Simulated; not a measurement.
## Run report: CH6BNOSi, molecular dynamics (part 1 of 2)

CH6BNOSi, SMILES B[Si]1(O)CN1, computed with RKS r2SCAN/6-31G*.

The geometry comes from this level: PBE0-D4/def2-TZVP. Figures and captions count atoms from 1; the log counts them from 0 in places.

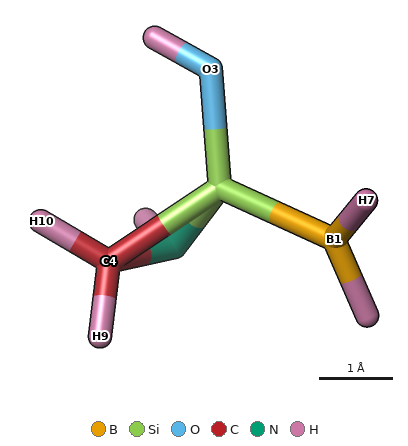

Figure 1. The starting structure (stick view, seen at a tilt; atoms are numbered from 1 in the order of the input).

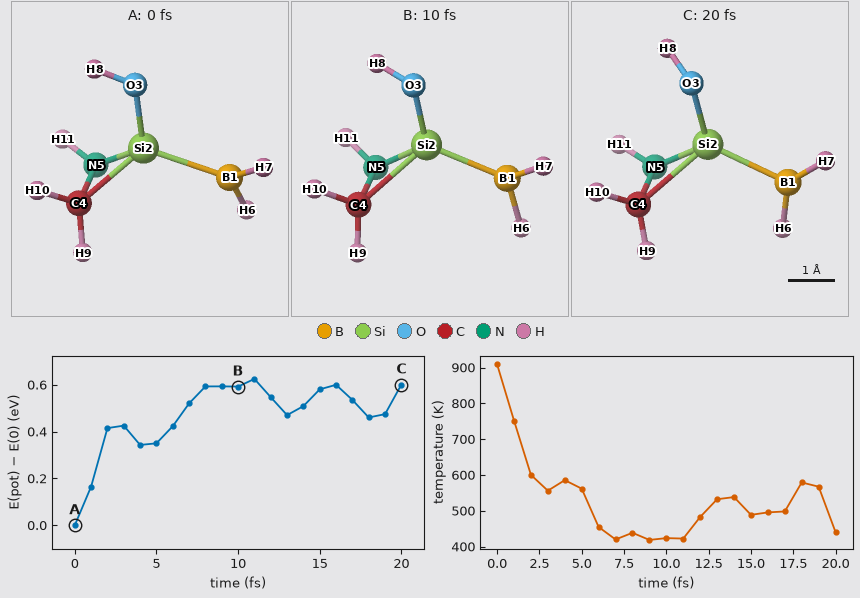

Figure 2. Frames of the molecular dynamics (ball-and-stick, seen at a tilt) above the curves, on which the letters mark them. The trajectory kept here has 21 frames over 20 fs. The temperature starts at 909 K, ranges from 419 to 909 K and averages 497 K over the second half. The potential energy ends 0.601 eV above its first value. After an unweighted best fit of the last frame on the first, the root-mean-square displacement is 0.27 Å, and H6 has moved furthest (0.52 Å).

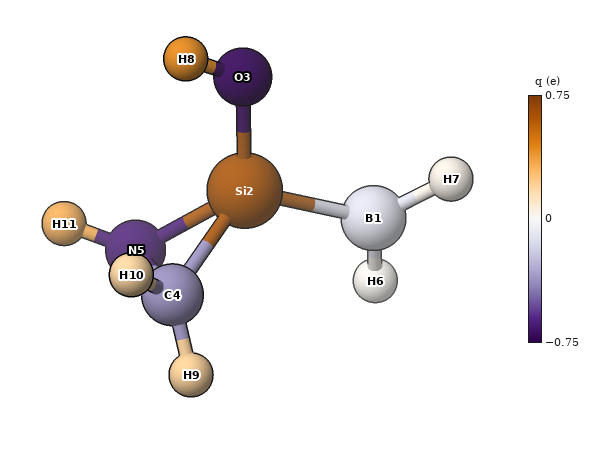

Figure 3. Mulliken charges, as the colour of each atom (ball-and-stick view, seen at a tilt; atoms are numbered from 1 in the order of the input). By element: B −0.12, Si +0.63, O −0.71, C −0.37, N −0.66 and H +0.03 to +0.42 e.

These pictures come from the run below.

Input file:
```yaml
crystal:
  periodic: [false, false, false]
  atoms:
    - {symbol: B, position_ang: [-0.678082, 1.709243, 1.022849]}
    - {symbol: Si, position_ang: [0.296093, 0.304829, 0.025654]}
    - {symbol: O, position_ang: [1.570396, 0.914451, -0.818014]}
    - {symbol: C, position_ang: [-0.592843, -1.191435, -0.606142]}
    - {symbol: N, position_ang: [0.286650, -1.314599, 0.590267]}
    - {symbol: H, position_ang: [-1.332004, 1.402066, 1.972665]}
    - {symbol: H, position_ang: [-0.708258, 2.840184, 0.641589]}
    - {symbol: H, position_ang: [2.058353, 0.320860, -1.391289]}
    - {symbol: H, position_ang: [-1.638602, -1.435538, -0.434860]}
    - {symbol: H, position_ang: [-0.215754, -1.600093, -1.546400]}
    - {symbol: H, position_ang: [1.019450, -2.006970, 0.564280]}
basis:
  gaussian: {orbitals: "6-31G*"}
hamiltonian: {xc: {name: r2SCAN}}
md: {timestep: 1 fs, n_steps: 20, ensemble: nvt_langevin, temperature: 1000, initial_velocities: maxwell_boltzmann, friction: 0.01, seed: 186}
```

Launched with:
```bash
dft run in.yaml --threads 4 --pin off --events-out ev --progress --plain --max-ram 10444MiB
```

The program's output:
```
Functional definition: r2SCAN
  name "r2SCAN"
  cite "Furness, Kaplan, Ning, Perdew & Sun, J. Phys. Chem. Lett. 11, 8208 (2020) doi:10.1021/acs.jpclett.0c02405"
  cite "Furness, Kaplan, Ning, Perdew & Sun, J. Phys. Chem. Lett. 11, 9248 (2020) doi:10.1021/acs.jpclett.0c03077"
  parent r2scan
  parameter k0 = 0.174
  parameter k1 = 0.065
  parameter a1 = 4.9479
  exchange = r2scan_x(k0 = k0, k1 = k1, a1 = a1)
  correlation = r2scan_c
1093 factors; their error is unknown
mean field evaluation 1: about -13209.3984 eV, gradient 7.3e1 eV
mean field evaluation 2: about -13153.6870 eV, gradient 1.4e2 eV
mean field evaluation 4: about -13220.0715 eV, gradient 1.1e1 eV
mean field evaluation 8: about -13220.3899 eV, gradient 1.5e-1 eV
mean field evaluation 16: about -13220.3026 eV, gradient 3.2e-3 eV
mean field -13220.30259141 eV, -485.8371591914 hartree, gradient 1.2e-5 eV, S^2 0.000000; 0 other end points of the search recorded, 0 dependent functions left out
the calculation of the forces begins
reference -13220.30260035 eV, -485.8371595197 hartree; 23, 23 occupied and 68, 68 virtual orbitals, 1093 factors
md step     0: t =     0.00 fs  T =   909.1 K  F+E_penalty+E_count = -13220.30259141 eV  E_kin = 1.292600 eV  (31 SCF iters)
these checks for a lower state are left out or cut short: starts, cluster_reference, orbital_swaps, neighbouring_geometries, increment
1093 factors; their error is unknown
mean field -13220.13728912 eV, -485.8310844444 hartree, gradient 1.1e-5 eV, S^2 0.000000; 0 other end points of the search recorded, 0 dependent functions left out
[... from here on the field's lines of each further geometry are left out, up to the last ...]
md step     1: t =     1.00 fs  T =   751.8 K  F+E_penalty+E_count = -13220.13728912 eV  E_kin = 1.068886 eV  (31 SCF iters)
md step     2: t =     2.00 fs  T =   600.2 K  F+E_penalty+E_count = -13219.88750870 eV  E_kin = 0.853426 eV  (31 SCF iters)
md step     3: t =     3.00 fs  T =   556.1 K  F+E_penalty+E_count = -13219.87695575 eV  E_kin = 0.790652 eV  (31 SCF iters)
md step     4: t =     4.00 fs  T =   585.5 K  F+E_penalty+E_count = -13219.95942939 eV  E_kin = 0.832561 eV  (32 SCF iters)
md step     5: t =     5.00 fs  T =   561.8 K  F+E_penalty+E_count = -13219.95247850 eV  E_kin = 0.798748 eV  (32 SCF iters)
md step     6: t =     6.00 fs  T =   454.7 K  F+E_penalty+E_count = -13219.87945668 eV  E_kin = 0.646464 eV  (32 SCF iters)
md step     7: t =     7.00 fs  T =   419.9 K  F+E_penalty+E_count = -13219.78202849 eV  E_kin = 0.597044 eV  (32 SCF iters)
md step     8: t =     8.00 fs  T =   438.5 K  F+E_penalty+E_count = -13219.70951692 eV  E_kin = 0.623518 eV  (32 SCF iters)
md step     9: t =     9.00 fs  T =   418.6 K  F+E_penalty+E_count = -13219.70925981 eV  E_kin = 0.595153 eV  (32 SCF iters)
md step    10: t =    10.00 fs  T =   423.7 K  F+E_penalty+E_count = -13219.71023170 eV  E_kin = 0.602396 eV  (32 SCF iters)
md step    11: t =    11.00 fs  T =   422.4 K  F+E_penalty+E_count = -13219.67745692 eV  E_kin = 0.600582 eV  (32 SCF iters)
md step    12: t =    12.00 fs  T =   482.7 K  F+E_penalty+E_count = -13219.75542758 eV  E_kin = 0.686341 eV  (32 SCF iters)
md step    13: t =    13.00 fs  T =   532.2 K  F+E_penalty+E_count = -13219.83205311 eV  E_kin = 0.756774 eV  (32 SCF iters)
md step    14: t =    14.00 fs  T =   538.2 K  F+E_penalty+E_count = -13219.79361297 eV  E_kin = 0.765287 eV  (32 SCF iters)
md step    15: t =    15.00 fs  T =   488.6 K  F+E_penalty+E_count = -13219.72200292 eV  E_kin = 0.694752 eV  (33 SCF iters)
md step    16: t =    16.00 fs  T =   495.5 K  F+E_penalty+E_count = -13219.70259054 eV  E_kin = 0.704505 eV  (32 SCF iters)
md step    17: t =    17.00 fs  T =   498.1 K  F+E_penalty+E_count = -13219.76717442 eV  E_kin = 0.708243 eV  (33 SCF iters)
md step    18: t =    18.00 fs  T =   579.1 K  F+E_penalty+E_count = -13219.84205129 eV  E_kin = 0.823421 eV  (33 SCF iters)
md step    19: t =    19.00 fs  T =   567.3 K  F+E_penalty+E_count = -13219.82791893 eV  E_kin = 0.806633 eV  (53 SCF iters)
the calculation of the forces begins
reference -13219.70145394 eV, -485.8150677969 hartree; 23, 23 occupied and 68, 68 virtual orbitals, 1093 factors
1093 factors; their error is unknown
mean field evaluation 192: about -13219.7014 eV, gradient 1.7e-4 eV
mean field -13219.70144507 eV, -485.8150674708 hartree, gradient 1.4e-5 eV, S^2 0.000000; 1 other end points of the search recorded, 0 dependent functions left out
the calculation of the forces begins
reference -13219.70145394 eV, -485.8150677969 hartree; 23, 23 occupied and 68, 68 virtual orbitals, 1093 factors
md step    20: t =    20.00 fs  T =   440.3 K  F+E_penalty+E_count = -13219.70144507 eV  E_kin = 0.625989 eV  (53 SCF iters)
Total energy: -13219.70145394 eV, -485.8150677969 hartree
Atom 0 at    -0.795581     1.630539     1.015163 Å, force    -0.073104    -1.928950     0.201914 eV/Å
Atom 1 at     0.362851     0.345805     0.153498 Å, force     1.039244    -0.528682    -2.053379 eV/Å
Atom 2 at     1.604626     0.921730    -0.919198 Å, force     0.785578    -1.376606     1.076066 eV/Å
Atom 3 at    -0.602165    -1.237989    -0.606875 Å, force     2.156218     1.285240    -0.358007 eV/Å
Atom 4 at     0.255743    -1.361938     0.551325 Å, force    -1.021403     0.730724     0.461215 eV/Å
Atom 5 at    -1.667118     0.939189     1.521938 Å, force     0.082110     1.008597     0.098077 eV/Å
Atom 6 at    -0.576173     2.760750     0.899311 Å, force    -0.413955     1.021927     0.092242 eV/Å
Atom 7 at     2.496293     0.446987    -0.849743 Å, force    -1.748991     0.858100    -0.041910 eV/Å
Atom 8 at    -1.597368    -1.402100    -0.383369 Å, force    -2.352518    -0.276380     0.181965 eV/Å
Atom 9 at    -0.229934    -1.609075    -1.577329 Å, force    -0.152096     0.221544     0.222935 eV/Å
Atom 10 at     0.923725    -2.066362     0.429048 Å, force     1.698918    -1.015515     0.118881 eV/Å
Dipole moment:     0.350934    -0.318058    -0.010050 e Å
```

Trajectory as extended XYZ (Å, eV, eV/Å), 21 frames, from step=0 to step=20:
```
11
Properties=species:S:1:pos:R:3:forces:R:3 step=0 time_fs=0.0 energy=-13220.30259 temperature=909.1
B    -0.6781    1.7092    1.0228    0.0687  -0.0792  -0.0395
Si    0.2961    0.3048    0.0257   -0.2722   0.5686   0.3622
O     1.5704    0.9145   -0.8180    0.2645   0.4961  -0.1032
C    -0.5928   -1.1914   -0.6061   -0.0827  -0.1855  -0.1325
N     0.2867   -1.3146    0.5903   -0.1922  -0.2513   0.3161
H    -1.3320    1.4021    1.9727   -0.0601  -0.0040   0.0617
H    -0.7083    2.8402    0.6416   -0.0176   0.0728  -0.0238
H     2.0584    0.3209   -1.3913    0.2055  -0.2695  -0.2490
H    -1.6386   -1.4355   -0.4349   -0.1704  -0.0365   0.0390
H    -0.2158   -1.6001   -1.5464    0.0453  -0.1028  -0.1839
H     1.0194   -2.0070    0.5643    0.2113  -0.2088  -0.0471
11
Properties=species:S:1:pos:R:3:forces:R:3 step=1 time_fs=1.0 energy=-13220.13729 temperature=751.8
B    -0.6769    1.6937    1.0300    0.2358   1.3152  -0.8821
Si    0.3034    0.3112    0.0297   -0.6349   0.1602   0.3565
O     1.5680    0.9158   -0.8201    0.8501   0.0285  -0.6129
C    -0.5923   -1.1949   -0.6131   -1.6555  -0.1388   0.7933
N     0.2810   -1.3170    0.5870   -2.1084   1.6945   0.2960
H    -1.3649    1.4139    1.9267   -0.4453  -0.3072   0.6750
H    -0.7172    2.8811    0.6616    0.1261  -0.9463   0.2207
H     2.0871    0.2870   -1.3534   -0.1882   0.2494   0.1731
H    -1.6814   -1.4722   -0.4339    1.2359   0.4130  -0.2001
H    -0.2234   -1.6073   -1.5340    0.2976  -0.3182  -0.7103
H     0.9875   -1.9608    0.5400    2.2868  -2.1503  -0.1093
11
Properties=species:S:1:pos:R:3:forces:R:3 step=2 time_fs=2.0 energy=-13219.88751 temperature=600.2
B    -0.6751    1.6804    1.0363    0.3089   2.1805  -1.3208
Si    0.3108    0.3170    0.0331   -1.0093  -0.1685   0.3970
O     1.5648    0.9164   -0.8230    1.3925  -0.3696  -0.9740
C    -0.5935   -1.1980   -0.6177   -2.3542  -0.1361   1.2374
N     0.2735   -1.3189    0.5846   -3.1600   2.7116   0.3668
H    -1.4025    1.4165    1.8853   -0.7082  -0.5032   1.0203
H    -0.7214    2.9125    0.6869    0.2447  -1.5532   0.3243
H     2.1117    0.2541   -1.3109   -0.5045   0.6930   0.4153
H    -1.7079   -1.5046   -0.4354    1.9062   0.7001  -0.3078
H    -0.2260   -1.6174   -1.5276    0.4144  -0.3952  -0.9430
H     0.9786   -1.9297    0.5239    3.4696  -3.1595  -0.2155
11
Properties=species:S:1:pos:R:3:forces:R:3 step=3 time_fs=3.0 energy=-13219.87696 temperature=556.1
B    -0.6727    1.6700    1.0397    0.1333   2.5874  -1.2983
Si    0.3176    0.3231    0.0369   -1.3517  -0.4637   0.4339
O     1.5607    0.9159   -0.8266    1.7857  -0.5722  -1.1476
C    -0.5969   -1.2018   -0.6203   -2.4066  -0.2200   1.1660
N     0.2628   -1.3197    0.5819   -1.8386   1.6416   0.3508
H    -1.4447    1.4145    1.8510   -0.7093  -0.5838   1.0180
H    -0.7248    2.9283    0.7141    0.3450  -1.8130   0.3234
H     2.1313    0.2295   -1.2655   -0.6593   0.9397   0.4523
H    -1.7132   -1.5349   -0.4385    2.0317   0.8652  -0.3243
H    -0.2247   -1.6317   -1.5277    0.3864  -0.2927  -0.8426
H     0.9988   -1.9303    0.5110    2.2833  -2.0885  -0.1315
11
Properties=species:S:1:pos:R:3:forces:R:3 step=4 time_fs=4.0 energy=-13219.95943 temperature=585.5
B    -0.6701    1.6611    1.0410   -0.3320   2.6655  -0.9351
Si    0.3241    0.3293    0.0412   -1.6143  -0.7393   0.4651
O     1.5574    0.9146   -0.8296    1.9359  -0.5118  -1.1481
C    -0.6022   -1.2051   -0.6210   -1.8650  -0.3711   0.6491
N     0.2515   -1.3205    0.5788    0.5435  -0.2256   0.3008
H    -1.4914    1.4055    1.8246   -0.4056  -0.5482   0.7192
H    -0.7281    2.9279    0.7366    0.4226  -1.8456   0.2897
H     2.1443    0.2169   -1.2219   -0.5933   0.9145   0.3194
H    -1.6974   -1.5570   -0.4449    1.6957   0.8858  -0.2566
H    -0.2166   -1.6466   -1.5335    0.2117  -0.0287  -0.4618
H     1.0432   -1.9525    0.4982    0.0009  -0.1954   0.0585
11
Properties=species:S:1:pos:R:3:forces:R:3 step=5 time_fs=5.0 energy=-13219.95248 temperature=561.8
B    -0.6688    1.6537    1.0413   -0.9515   2.3961  -0.3942
Si    0.3302    0.3352    0.0459   -1.8331  -0.9752   0.5119
O     1.5550    0.9133   -0.8329    1.7160  -0.1052  -0.9502
C    -0.6092   -1.2073   -0.6194   -0.7588  -0.4652  -0.1433
N     0.2417   -1.3217    0.5754    2.2356  -1.4050   0.3466
H    -1.5421    1.3939    1.8066    0.1061  -0.4447   0.2766
H    -0.7271    2.9070    0.7562    0.4628  -1.5931   0.2153
H     2.1510    0.2168   -1.1754   -0.1964   0.5154   0.0083
H    -1.6686   -1.5658   -0.4536    0.9296   0.7175  -0.1047
H    -0.2042   -1.6591   -1.5442   -0.0657   0.3146   0.0722
H     1.0931   -1.9726    0.4906   -1.6446   1.0448   0.1616
11
Properties=species:S:1:pos:R:3:forces:R:3 step=6 time_fs=6.0 energy=-13219.87946 temperature=454.7
B    -0.6692    1.6481    1.0411   -1.4955   1.7545   0.1497
Si    0.3356    0.3405    0.0509   -2.0199  -1.1839   0.5506
O     1.5533    0.9122   -0.8369    1.2044   0.5213  -0.6612
C    -0.6166   -1.2091   -0.6169    0.7605  -0.3543  -0.9025
N     0.2344   -1.3236    0.5725    2.9543  -1.7571   0.4608
H    -1.5890    1.3827    1.7944    0.6027  -0.3438  -0.1089
H    -0.7202    2.8668    0.7764    0.4642  -0.9664   0.0746
H     2.1535    0.2218   -1.1262    0.4469  -0.1331  -0.3580
H    -1.6362   -1.5620   -0.4632   -0.2226   0.3649   0.1109
H    -0.1910   -1.6713   -1.5533   -0.3368   0.6126   0.5268
H     1.1245   -1.9790    0.4895   -2.3581   1.4854   0.1571
```

Timing: the run behind this (11 atoms in its input) needed 36 s on 4 threads of Arm Neoverse V2. The host was shared, so the time is rough. The program was a development build.
